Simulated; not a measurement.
# How C (Diamond, Fd-3m) expands on warming, part 4 of 5

How much does C (Diamond) expand with temperature?

Experimental results on record:
- volume expansion coefficient 3.5 1e-6/K and bulk modulus 442 GPa near room temperature (given in “High-Throughput Prediction of Finite-Temperature Properties using the Quasi-Harmonic Approximation”, 2016, arXiv:1603.06924)

DFT LDA, scalar-relativistic, plane waves, PAW (the session's first sound run).

So far, isothermal bulk modulus at 298 K (GPa): step 6 (phonons on strained cells, functional LDA, q-mesh 3×3×3) 456; step 7 (q-mesh 6×6×6) 456. Also principal linear expansion coefficients at 298 K (× 1e-6/K): step 7 1.03.

### 8. A new level, relaxed again

The functional, the potentials or the cutoff change, so the crystal is relaxed again at the new setting.

This step: DFT PBE, scalar-relativistic, plane waves, PAW.

Contents of input.yaml:

```yaml
crystal:
  lattice:
    - [0.0, 1.7658688076, 1.7658688076]
    - [1.7658688076, 0.0, 1.7658688076]
    - [1.7658688076, 1.7658688076, 0.0]
  atoms:
    - { symbol: C, position: [0.0, 0.0, 0.0] }
    - { symbol: C, position: [0.25, 0.25, 0.25] }
kpoints:
  mp_grid: { grid: [12, 12, 12] }
hamiltonian:
  xc: pbe
scf:
  occupations: { method: fixed }
  lower_state_search: "off"
output:
  forces: true
  stress: true
  eigenvalues: true
  write_density: true
  write_potential: true
  elf: true
  volumetric_format: npy
relax:
  adjacent_minimum: "off"
  f_tol: 0.001
  max_steps: 60
  cell: { stress_tol: 0.01 }
```

The run is started by

```
> dft run input.yaml --threads 8 --pin off --max-ram 16384MiB --backend cpu --events-out ev --progress --plain --runs-dir out
```

Numbers of over 12 decimals in the logs are rounded to 6 here.

Log:

```text
[...]
Crystal: 2 atoms, lattice volume = 11.013 Å³
Basis set: ecut = 420 eV, 181 PW (Γ), exchange–correlation on 36×36×36 points (8 copies of the dense FFT grid, shifted against one another)
Bands: 8, of which v1, the nominal top of the filled ones, is band 4 counted from 1 (3 counted from 0)
Symmetry: 48 space group operations
[...]
k-points: 72 of 1728
[...]
SCF iter   1: F=—  HF=-501.597771 eV  |F-HF|=—  |Δ(HF+E_count)|=         —  Δρ=1.86e-3  dr2=6.11e-5  ethr=1.77e-3  ⟨swp⟩=3.9  Hψ=3423  notcnv=0  defer=112
[...]
SCF iter   6: F=-501.597984 eV  HF=-501.597984 eV  |F-HF|=2.50e-12  |Δ(HF+E_count)|=  4.28e-10  Δρ=3.09e-7  dr2=5.88e-12  ethr=1.00e-12  ⟨swp⟩=6.6  Hψ=3494  notcnv=0
SCF 1 converged in 6 iterations: F = -501.597984 eV  dr2 = 5.88e-12
[...]
relax step   1: F+E_penalty+E_count = -501.59798351 eV  Δ(F+E_penalty+E_count) = +0.000e0 eV  max|allowed force component| = 1.850e-17 eV/Å  Δτ_max = 0.0000 Å  P = +15.502 GPa  Ω = 11.013 Å³  (6 SCF iters, dr2 threshold 1.00e-7 eV, accepted)
Crystal: 2 atoms, lattice volume = 11.233 Å³
Basis set: ecut = 420 eV, 229 PW (Γ), exchange–correlation on 36×36×36 points (8 copies of the dense FFT grid, shifted against one another)
[...]
SCF iter   5: F=-501.611217 eV  HF=-501.611217 eV  |F-HF|=6.42e-11  |Δ(HF+E_count)|=  6.12e-10  Δρ=7.98e-7  dr2=1.94e-11  ethr=4.32e-11  ⟨swp⟩=4.1  Hψ=2553  notcnv=0
SCF 2 converged in 5 iterations: F = -501.611217 eV  dr2 = 1.94e-11
[...]
relax step   2: F+E_penalty+E_count = -501.61121694 eV  Δ(F+E_penalty+E_count) = -1.323e-2 eV  max|allowed force component| = 7.401e-17 eV/Å  Δτ_max = 0.0000 Å  P = +5.917 GPa  Ω = 11.233 Å³  energy of the carried Pulay correction = -1.410e-3 eV  (5 SCF iters, dr2 threshold 2.00e-7 eV, accepted)
Crystal: 2 atoms, lattice volume = 11.374 Å³
[...]
SCF iter   4: F=-501.613005 eV  HF=-501.613005 eV  |F-HF|=2.14e-10  |Δ(HF+E_count)|=   6.33e-7  Δρ=4.30e-6  dr2=1.26e-9  ethr=2.50e-9  ⟨swp⟩=9.2  Hψ=3929  notcnv=0
SCF 3 converged in 4 iterations: F = -501.613005 eV  dr2 = 1.26e-9
[...]
relax step   3: F+E_penalty+E_count = -501.61300507 eV  Δ(F+E_penalty+E_count) = -1.788e-3 eV  max|allowed force component| = 7.864e-17 eV/Å  Δτ_max = 0.0000 Å  P = +0.228 GPa  Ω = 11.374 Å³  energy of the carried Pulay correction = -2.294e-3 eV  (4 SCF iters, dr2 threshold 2.00e-7 eV, accepted)
[...]
relax step   4: F+E_penalty+E_count = -501.61297349 eV  Δ(F+E_penalty+E_count) = +3.158e-5 eV  max|allowed force component| = 1.018e-16 eV/Å  Δτ_max = 0.0000 Å  P = +0.003 GPa  Ω = 11.380 Å³  energy of the carried Pulay correction = -2.330e-3 eV  (3 SCF iters, dr2 threshold 1.30e-7 eV, accepted)
[...]
relax step   5: F+E_penalty+E_count = -501.61577353 eV  Δ(F+E_penalty+E_count) = -2.800e-3 eV  max|allowed force component| = 1.758e-16 eV/Å  Δτ_max = 0.0000 Å  P = +0.394 GPa  Ω = 11.380 Å³  stress off target by 3.94e-1 GPa  SCF on the basis re-selected at this cell (its energy is not comparable with the rows above)  (5 SCF iters)
[...]
relax step   6: F+E_penalty+E_count = -501.61572114 eV  Δ(F+E_penalty+E_count) = +5.239e-5 eV  max|allowed force component| = 1.527e-16 eV/Å  Δτ_max = 0.0000 Å  P = +0.008 GPa  Ω = 11.390 Å³  energy of the carried Pulay correction = -6.496e-5 eV  (3 SCF iters, dr2 threshold 2.00e-7 eV, accepted)
[...]
relax step   7: F+E_penalty+E_count = -501.61574399 eV  Δ(F+E_penalty+E_count) = -2.285e-5 eV  max|allowed force component| = 2.035e-16 eV/Å  Δτ_max = 0.0000 Å  P = +0.012 GPa  Ω = 11.390 Å³  stress off target by 1.17e-2 GPa  SCF on the basis re-selected at this cell (its energy is not comparable with the rows above)  (4 SCF iters)
[...]
relax step   8: F+E_penalty+E_count = -501.61574202 eV  Δ(F+E_penalty+E_count) = +1.964e-6 eV  max|allowed force component| = 2.220e-16 eV/Å  Δτ_max = 0.0000 Å  P = +0.000 GPa  Ω = 11.390 Å³  energy of the carried Pulay correction = -1.975e-6 eV  (3 SCF iters, dr2 threshold 3.42e-10 eV, accepted)
[...]
SCF iter   1: F=—  HF=-501.615742 eV  |F-HF|=—  |Δ(HF+E_count)|=         —  Δρ=2.58e-7  dr2=2.70e-12  ethr=1.03e-8  ⟨swp⟩=2.5  Hψ=5030  notcnv=0  defer=121
eigensolver tolerance schedule: the retry pair's looser diagonalisation over-reported the residual by 304039.61 of it (diagonalisation noise at an unbounded share of the residual, at the tolerance the schedule requests for it); recorded, not acted on — ethr = c·dr2/N_el stays at c = 1.0e-1
SCF iter   2: F=—  HF=-501.615742 eV  |F-HF|=—  |Δ(HF+E_count)|=   3.19e-7  Δρ=1.23e-7  dr2=1.13e-12  ethr=3.37e-14 (applied; sched 1.00e-12)  ⟨swp⟩=3.2  Hψ=1120  notcnv=0  defer=121
SCF iter   3: F=-501.615742 eV  HF=-501.615742 eV  |F-HF|=2.27e-13  |Δ(HF+E_count)|=  7.96e-13  Δρ=6.56e-8  dr2=2.81e-13  ethr=1.00e-12  ⟨swp⟩=6.9  Hψ=2880  notcnv=0
SCF 9 converged in 3 iterations: F = -501.615742 eV  dr2 = 2.81e-13
relax step   9: F+E_penalty+E_count = -501.61574202 eV  Δ(F+E_penalty+E_count) = -3.979e-13 eV  max|allowed force component| = 1.203e-16 eV/Å  Δτ_max = 0.0000 Å  P = +0.000 GPa  Ω = 11.390 Å³  stress off target by 1.01e-4 GPa  SCF on the basis re-selected at this cell (its energy is not comparable with the rows above)  (3 SCF iters)
[...]
SCF converged after 3 iterations
Free energy (F): -501.615742 eV
[...]
Internal energy: -501.615742 eV  (E = F + TS)
E sigma→0 (E₀):  -501.615742 eV
Fermi energy:    13.243176 eV
[...]
--- Stress (GPa, compression-positive) ---
        0.000101      -0.000000      -0.000000
       -0.000000       0.000101      -0.000000
       -0.000000      -0.000000       0.000101
  P = ⅓ Tr σ = 0.0001 GPa (0.001 kbar)
--- Band table (eV; the first three rows and the last of 72) ---
[...]
--- Relaxed structure (6 steps of the walk, 6 accepted, 3 SCFs on fresh bases) ---
[...]
cell:  # Å, volume = 11.3901 Å³
    - [0, 1.785796, 1.785796]
    - [1.785796, 0, 1.785796]
    - [1.785796, 1.785796, 0]
  atoms:
    - { symbol: C, position: [0, 0, 0] }
    - { symbol: C, position: [0.25, 0.25, 0.25] }
```

Wall time 1.1 s (8 threads of Arm Neoverse V2, shared host); peak memory 0.25 GiB; 5.3 s of CPU time.

Step by step:

```csv
step,energy less that of the first step (eV),largest force component (eV/Å),pressure (GPa),volume (Å³)
1,0.0000,0.0000,15.50,11.01
2,-0.0132,0.0000,5.92,11.23
3,-0.0150,0.0000,0.23,11.37
4,-0.0150,0.0000,0.00,11.38
5*,-0.0178,0.0000,0.39,11.38
6,-0.0177,0.0000,0.01,11.39
7*,-0.0178,0.0000,0.01,11.39
8,-0.0178,0.0000,0.00,11.39
9*,-0.0178,0.0000,0.00,11.39
```

Relaxation steps marked * repeat the geometry before them on a plane-wave basis chosen anew for their cell, so energy and pressure can jump there.

The run keeps the 48 symmetry operations that it works with, so distortions that break them were not tested.

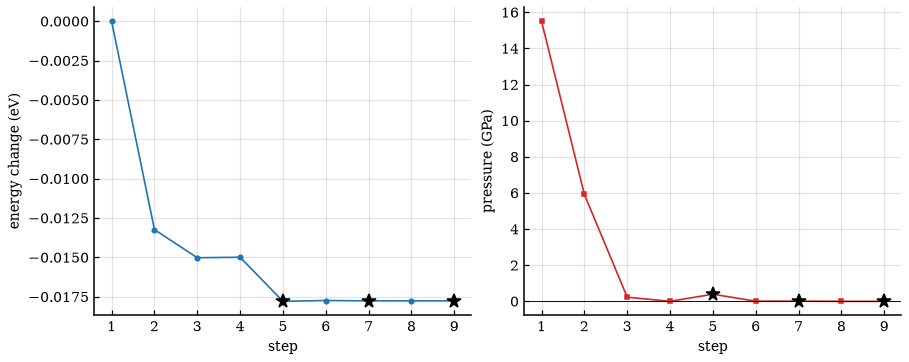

Energy and pressure along the relaxation. Stars mark steps on a basis chosen anew.

| conventional cell, symmetrised | before | after | change |
| --- | --- | --- | --- |
| a (Å) | 3.532 | 3.572 | +1.1 % |
| b (Å) | 3.532 | 3.572 | +1.1 % |
| c (Å) | 3.532 | 3.572 | +1.1 % |
| volume (Å³/atom) | 5.51 | 5.70 | +3.4 % |

The relaxed structure:

```xyz
2
Lattice="0.0000 1.7858 1.7858 1.7858 0.0000 1.7858 1.7858 1.7858 0.0000" Properties=species:S:1:pos:R:3 pbc="T T T"
C     0.0000    0.0000    0.0000
C     0.8929    0.8929    0.8929
```

This step gave:

| Property | Result |
| --- | --- |
| pressure | 1.01e-4 GPa |
| gap on the k-mesh | 4.151 eV |
| volume per atom | 5.695 Å³/atom |

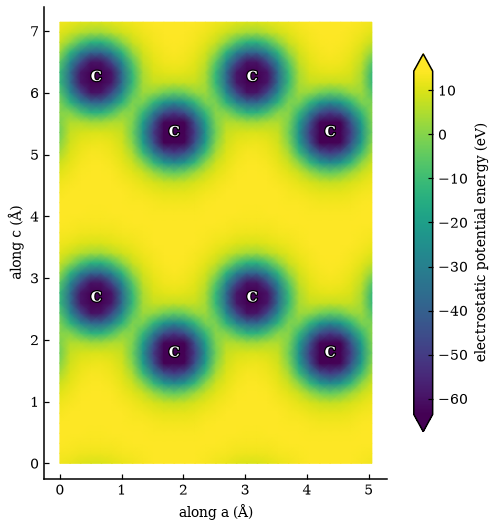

Electrostatic potential energy in the ac plane of a cell with a along [110], b along [-110] and c along [001] of the cube at fractional y = 0.000, with atoms of C within 0.2 Å of it. With pseudopotentials it is smooth inside the atoms' cores, unlike the true potential. The map starts off the cell's origin, so that atoms lie inside it.

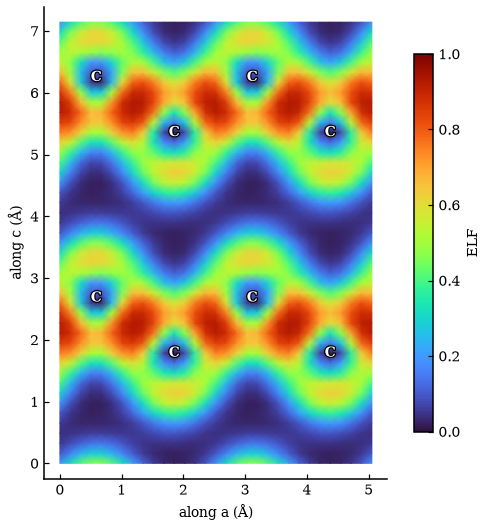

ELF in the ac plane of a cell with a along [110], b along [-110] and c along [001] of the cube at fractional y = 0.000, with atoms of C within 0.2 Å of it. It is the smooth field of the valence electrons, not physical close to the nuclei. The map starts off the cell's origin, so that atoms lie inside it.

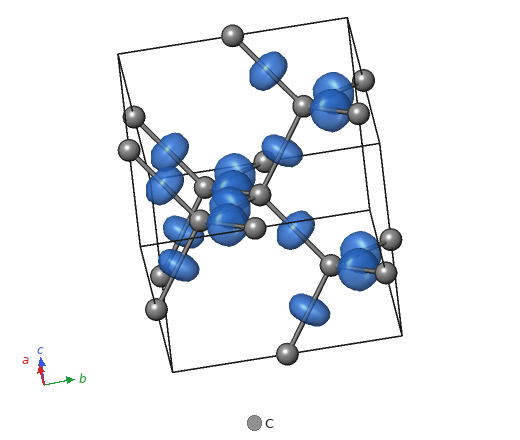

Surface of ELF = 0.85.

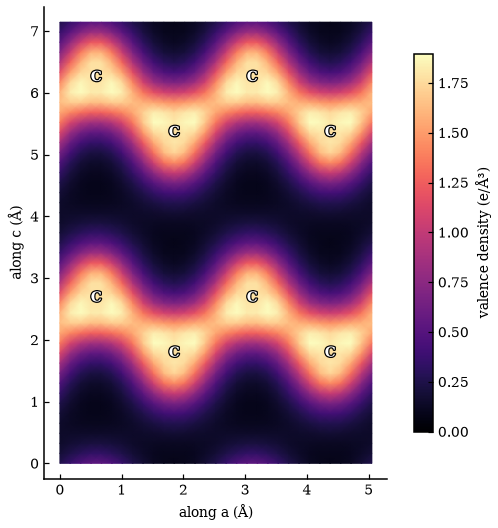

Valence density in the ac plane of a cell with a along [110], b along [-110] and c along [001] of the cube at fractional y = 0.000, with atoms of C within 0.2 Å of it. It is the smooth field of the valence electrons, not physical close to the nuclei. The map starts off the cell's origin, so that atoms lie inside it.

The residual pressure is 1.0e-4 GPa, small enough for phonons.

### 9. Phonons on strained cells, q-mesh 6×6×6 (run 2)

Thermal expansion follows from how the free energy of the vibrations (and of the electrons in a metal) changes with strain, so the program makes strained cells, their phonons and a fit in one run.

input.yaml, the sections that differ from step 8:

```yaml
crystal:
  lattice:
    - [0.0, 1.7857963521, 1.7857963521]
    - [1.7857963521, 0.0, 1.7857963521]
    - [1.7857963521, 1.7857963521, 0.0]
  atoms:
    - { symbol: C, position: [0.0, 0.0, 0.0] }
    - { symbol: C, position: [0.25, 0.25, 0.25] }
output:
  eigenvalues: true
phonons:
  method: dfpt
  qmesh: [6, 6, 6]
  temperatures: { t_max: 1200.0, t_step: 50 }
  thermal_expansion: {}
# kpoints, hamiltonian, scf: as in step 8
# relax: removed
```

Log:

```text
[...]
Crystal: 2 atoms, lattice volume = 11.390 Å³
Basis set: ecut = 487.2 eV, 283 PW (Γ), exchange–correlation on 40×40×40 points (8 copies of the dense FFT grid, shifted against one another)
Bands: 8, of which v1, the nominal top of the filled ones, is band 4 counted from 1 (3 counted from 0)
Symmetry: 48 space group operations
[...]
vibrations' free energy: its fit leaves 0.0000 meV an atom at the most
  the electrons' free energy at temperature is not in it: every band gap is over 1.24 eV
  free energies summed between the sampled wave vectors
[...]
band gaps on the cells' k-points are 4.052 to 4.222 eV
[key lines of the parts left out:]
SCF converged after 7 iterations
Free energy (F): -501.622141 eV
Fermi energy:    13.239907 eV
P = ⅓ Tr σ = 0.0404 GPa (0.404 kbar)
```

It took 2.9 min on 8 threads; peak memory 0.76 GiB.

Changing the level of theory (LDA → PBE) takes the volume expansion at 298 K from 3.10 to 3.54 × 10⁻⁶/K and B_T from 456 to 422 GPa.

### 10. The series together

Times are for 8 threads of Arm Neoverse V2, shared host. The series side by side:

```
no.  functional  cutoff (eV)    k-mesh  q-mesh  method  pressure (GPa)  volume expansion coefficient at 298 K (1e-6/K)  C_P at 298 K (J/mol-atom/K)  isothermal bulk modulus at 298 K (GPa)     time  memory (GiB)
  1         lda        487.2  12×12×12   3×3×3    dfpt               0                                           3.001                        6.196                                   455.6     23 s          0.52
  2         lda        487.2  12×12×12   6×6×6    dfpt               0                                           3.099                        6.168                                   455.5  2.1 min          0.74
  3         pbe        487.2  12×12×12   6×6×6    dfpt               0                                           3.538                        6.471                                   421.5  2.9 min          0.76
```

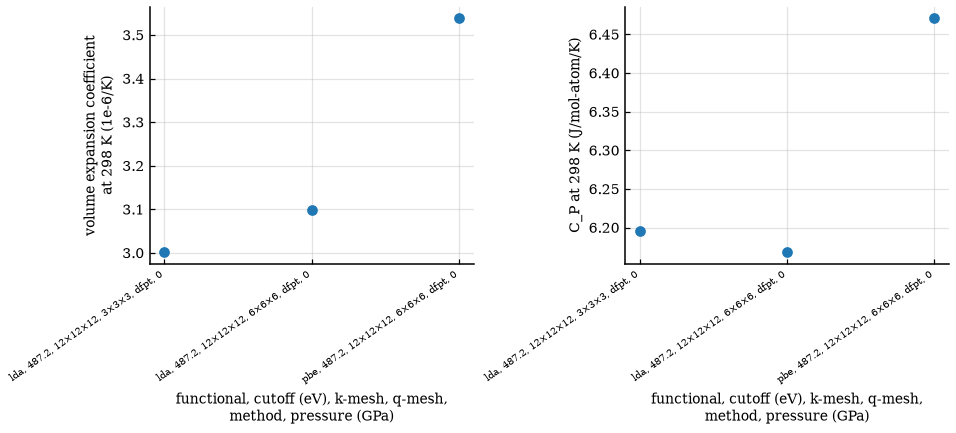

The series as plots.

The runs together, line volume. Expansion coefficient, volume against temperature; values in 1e-6/K:

| temperature (K) | lda, 487.2, 12×12×12, 3×3×3, dfpt, 0 | lda, 487.2, 12×12×12, 6×6×6, dfpt, 0 | pbe, 487.2, 12×12×12, 6×6×6, dfpt, 0 |
| --- | --- | --- | --- |
| 0 | 0 | 0 | 0 |
| 50 | 0.01 | 0.01 | 0.01 |
| 150 | 0.39 | 0.42 | 0.49 |
| 200 | 0.99 | 1.05 | 1.22 |
| 298 | 3 | 3.1 | 3.54 |
| 300 | 3.05 | 3.14 | 3.59 |
| 400 | 5.44 | 5.56 | 6.21 |
| 450 | 6.54 | 6.67 | 7.39 |
| 550 | 8.4 | 8.54 | 9.35 |
| 600 | 9.16 | 9.31 | 10.2 |
| 700 | 10.4 | 10.6 | 11.4 |
| 750 | 10.9 | 11.1 | 12.0 |
| 850 | 11.8 | 11.9 | 12.8 |
| 900 | 12.1 | 12.3 | 13.2 |
| 1000 | 12.7 | 12.9 | 13.8 |
| 1050 | 12.9 | 13.1 | 14.1 |
| 1150 | 13.4 | 13.6 | 14.5 |
| 1200 | 13.6 | 13.7 | 14.7 |

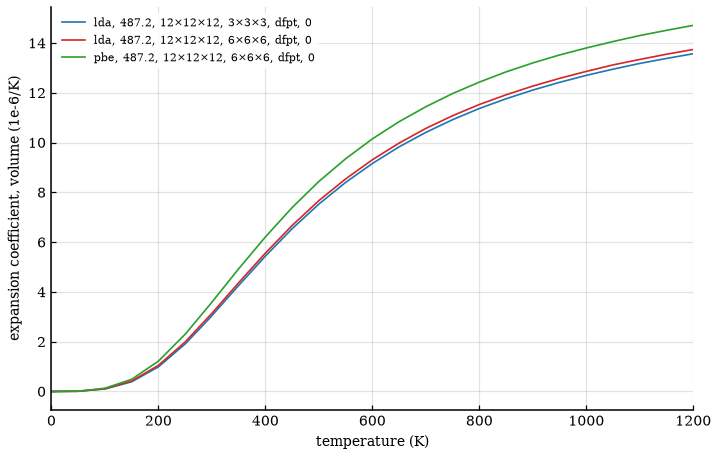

Expansion coefficient, volume, plotted against temperature.

[end of part 4 of 5]

[Logs are printed without paths, hosts, clocks, repeated set-up lines and the standing remarks that a program may print on its own settings, such as how far it seeks lower states.]

[Hosts, paths, dates, database ids (printed as entryN), source tags and the programs' standing remarks are cut or masked in the printed files.]

[A step with changed settings may run another functional than the one named; its input shows which.]
